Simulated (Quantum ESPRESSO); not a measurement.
## SrO: heat capacity C_V against temperature, fitted and tested on a withheld row

The database entry behind the starting cell differs from later determinations by our own check (about 0.5 % short), so it need not match the best structure at ambient conditions.

System: SrO, 1 Sr and 1 O in the cell, space group Fm-3m. Cell as run: a = 3.671, b = 3.671, c = 3.671 Å, angles 60.0, 60.0, 60.0°, 2 atoms. From the study “SrO (Fm-3m): from the cell to the phonon bands”.

Method: DFT PBE, scalar-relativistic, plane waves, PseudoDojo norm-conserving pseudopotentials (Quantum ESPRESSO 7.5). Settings shared by all rows: cutoff 92 Ry, 8×8×8 k-mesh, fixed occupations, 4×4×4 q-mesh, acoustic sum rule “simple”, DOS mesh 15×15×15. These are harmonic frequencies at zero temperature: anharmonic shifts and linewidths and thermal expansion are left out.

Harmonic thermodynamic functions per atom, summed over the density of states scaled to three modes an atom; melting is ignored.

Computed values, one withheld:

```
temperature (K)  heat capacity C_V (J/mol-atom/K)
              0                              0.00
             50                              4.99
            100                             13.06
            200                             20.31
            300                             22.64
            400                             23.59
            500                                 ?
            600                             24.32
            700                             24.48
            800                             24.59
            900                             24.66
           1000                             24.72
```

**Question.** Fit the rows given and predict the heat capacity C_V at temperature = 500 K.

**Law.** At high temperature the harmonic heat capacity approaches 3R as C_V = 3R (1 − Θ²/20T² + b/T⁴), a parabola in 1/T², with Θ the second-moment Debye temperature. Only rows above 0.85 × 3R are used. In symbols, C_V = c0 + c1 w + c2 w², w = 10⁴/T², with heat capacity C_V in J/mol-atom/K.

**Fit.** Least squares on 7 rows gives c0 = 24.9422, c1 = -22.8923 and c2 = 19.5926.

```
temperature (K)         w  computed     fit  computed − fit
            300   0.11111     22.64  22.640           0.000
            400    0.0625     23.59  23.588           0.002
            600  0.027778     24.32  24.321          -0.001
            700  0.020408     24.48  24.483          -0.003
            800  0.015625     24.59  24.589           0.001
            900  0.012346     24.66  24.663          -0.003
           1000      0.01     24.72  24.715           0.005
```

The intercept, 24.94, stands against 3R = 24.94 J/(mol K). From the linear term, Θ = √(−20 × 10⁴ c1 / c0) = 428 K.

**Prediction.** At temperature = 500 K, w = 0.04, so the law predicts 24.058 J/mol-atom/K. The computed value is 24.06 J/mol-atom/K, within one unit of its last digit of the prediction. The row lies between fitted rows, so this is an interpolation. The miss is of the size of the rounding of the printed values.

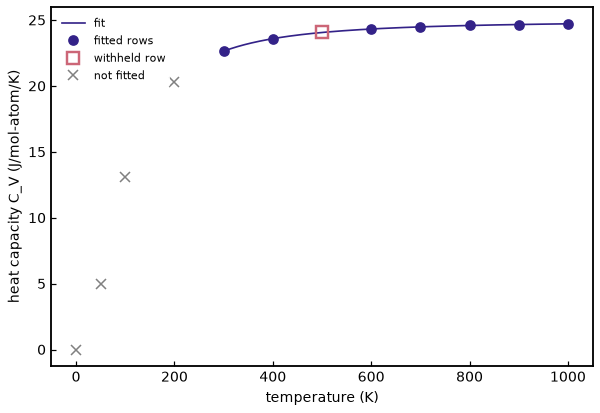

The rows, the fitted law and the withheld row.

Measured cost of this study's runs, whether or not they are used above (PBE, SrO, 2 atoms, k-mesh 8×8×8, cutoff 92 Ry), on shared hosts:

| program | run | q-mesh | hardware | wall time |
| --- | --- | --- | --- | --- |
| Quantum ESPRESSO's pw.x | SCF | – | 4 MPI ranks of Arm Neoverse V1 | 9 s |
| Quantum ESPRESSO's ph.x | phonons by linear response | 4×4×4 | 4 MPI ranks of Arm Neoverse V1 | 58 min |
| Quantum ESPRESSO's matdyn.x | phonon density of states | 4×4×4 | 1 thread of Arm Neoverse V1 | 4.1 s |

Each time is that of one step. Some steps read the files of earlier runs, which need not all be listed here.

[Host names and launcher messages were left out of these logs when they were recorded.]

[Logs are printed without paths, hosts, clocks, repeated set-up lines and the standing remarks that a program may print on its own settings, such as how far it seeks lower states.]

[Hosts, paths, dates, database ids (printed as entryN), source tags and the programs' standing remarks are cut or masked in the printed files.]
